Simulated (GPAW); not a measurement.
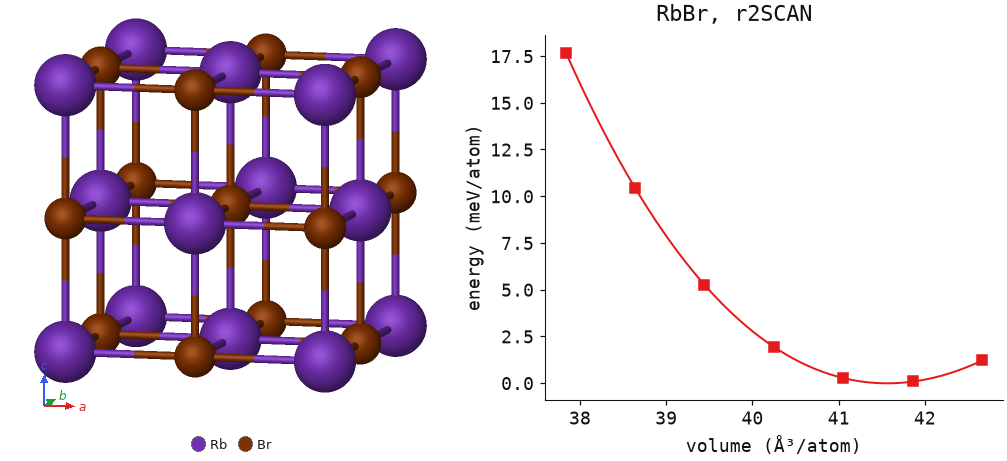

The plot gives the computed energy against volume for RbBr, space group Fm-3m (No. 225). The conventional cell is drawn beside the plot.

Starting cell:
```cif
data_structure
_symmetry_space_group_name_H-M 'P 1'
_symmetry_Int_Tables_number 1
_cell_length_a 4.8465
_cell_length_b 4.8465
_cell_length_c 4.8465
_cell_angle_alpha 60.000
_cell_angle_beta 60.000
_cell_angle_gamma 60.000
_cell_volume 80.50
loop_
_atom_site_label
_atom_site_type_symbol
_atom_site_fract_x
_atom_site_fract_y
_atom_site_fract_z
_atom_site_occupancy
Rb1 Rb 0.00000 0.00000 0.00000 1
Br1 Br 0.50000 0.50000 0.50000 1
```

Computed with GPAW 26.7.0: PAW DFT in plane waves, on a grid or in atomic orbitals, no spin polarisation; energies at scaled volumes of the given cell, shape and fractions fixed, counted from the fit's minimum, third-order Birch-Murnaghan fit. Level: r2SCAN.

```tsv
setting	value
k mesh	7×7×7
occupations	Fermi–Dirac
smearing width	0.05 eV
potentials	GPAW PAW data sets (gpaw data 1.2.1)
wave cutoff	600 eV
program settings	basis pw
```

From this curve and the settings, what does the calculation give for the pressure at the same points?

The pressure falls from 1.66 GPa at volume 37.83 Å³/atom to −0.36 GPa at 42.66 Å³/atom, and changes sign near 41.53 Å³/atom.

| volume (Å³/atom) | pressure (GPa) |
| --- | --- |
| 37.83 | 1.66 |
| 38.64 | 1.22 |
| 39.44 | 0.82 |
| 40.25 | 0.47 |
| 41.05 | 0.16 |
| 41.86 | −0.11 |
| 42.66 | −0.36 |

Caveats: the fit and the printed pressures don't fully agree, or the minimum lies near the end of the range.

Run time: the r2SCAN equation of state behind this (2 atoms in its input) needed 10 min on one thread of Arm Neoverse V1. The host was shared with other jobs, which can slow a run.
